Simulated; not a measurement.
# MoIr seen along its three axes

MoIr in the orthorhombic space group Pmma; a = 4.408 Å, b = 2.747 Å and c = 4.798 Å. The picture shows the structure after relaxing cell and atoms with PBEsol.

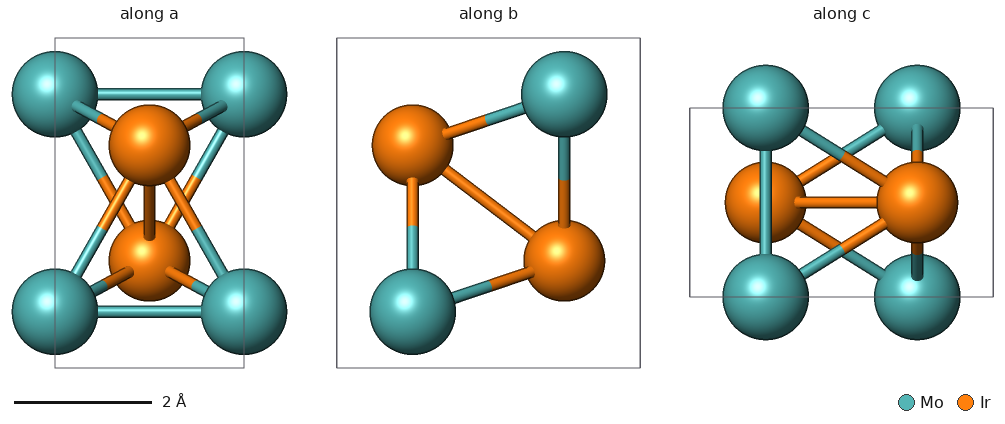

All three outlines are rectangles: b and c (2.75 by 4.80 Å) down a, a and c (4.41 by 4.80 Å) down b and a and b (4.41 by 2.75 Å) down c.

Atoms that lie behind one another merge in such a view: the 6 balls drawn show at 6 places down a, 4 places down b and 6 places down c.

The run says nothing on whether this crystal structure is the stable one.

Cost of the run (cell relaxation, PBEsol, MoIr, 4 atoms, k-mesh 9×14×8, cutoff 420 eV): 3 min of wall time on 1 thread of Arm Neoverse N1, shared host.
